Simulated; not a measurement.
# Effective band structure of CdCu₂SnS₄

CdCu₂SnS₄ (space group I4̄2m, No. 121), a = 5.618 Å and c = 10.987 Å. The primitive cell is four times as large as that of a simpler lattice with two atoms a cell, if the elements that take turns on its sites are counted as one. Each dot is a state; its area is the share of a small-cell state that it holds at that k. Calculated with the r²SCAN functional (a plane-wave cutoff of 500 eV and 8 × 8 × 8 k-points). Zero is the highest filled state on the path. Labels are those of the small cell's zone, taken as ideal and cubic; the true cell departs from that a little, so points that a cubic lattice makes alike can differ here.

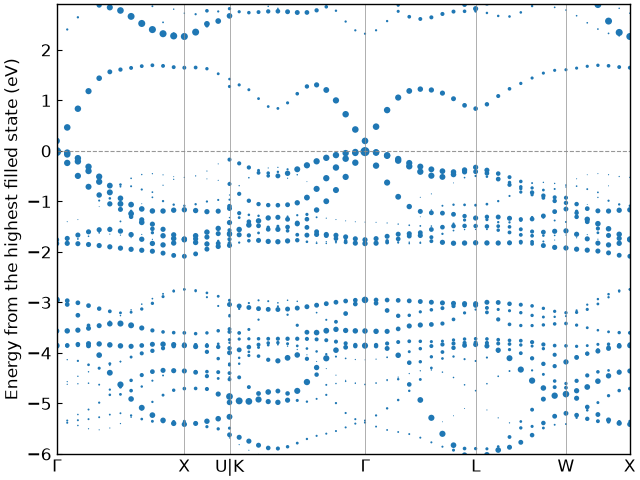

Levels that hold at least 0.8 of a state, those at one energy counted together, carry 1 % of the filled weight down to −5.0 eV, fragments under one half 71 %. So most of the filled weight in this range is shared among several levels. Deeper bands aren't counted, and may be mixed less or more. The gap on this path is 0.20 eV.

Gaps from this functional are too small as a rule. Spin–orbit coupling is left out; with Sn it would split and shift some states. The run says nothing on whether this crystal structure is the stable one.

The run (SCF, states at listed k-points, bands and DOS, r2SCAN, CdCu2SnS4, 8 atoms, k-mesh 8×8×8, cutoff 500 eV, dense mesh 12×12×12) took 87 s on 4 threads of Intel Xeon 6975P-C (Granite Rapids), shared host.
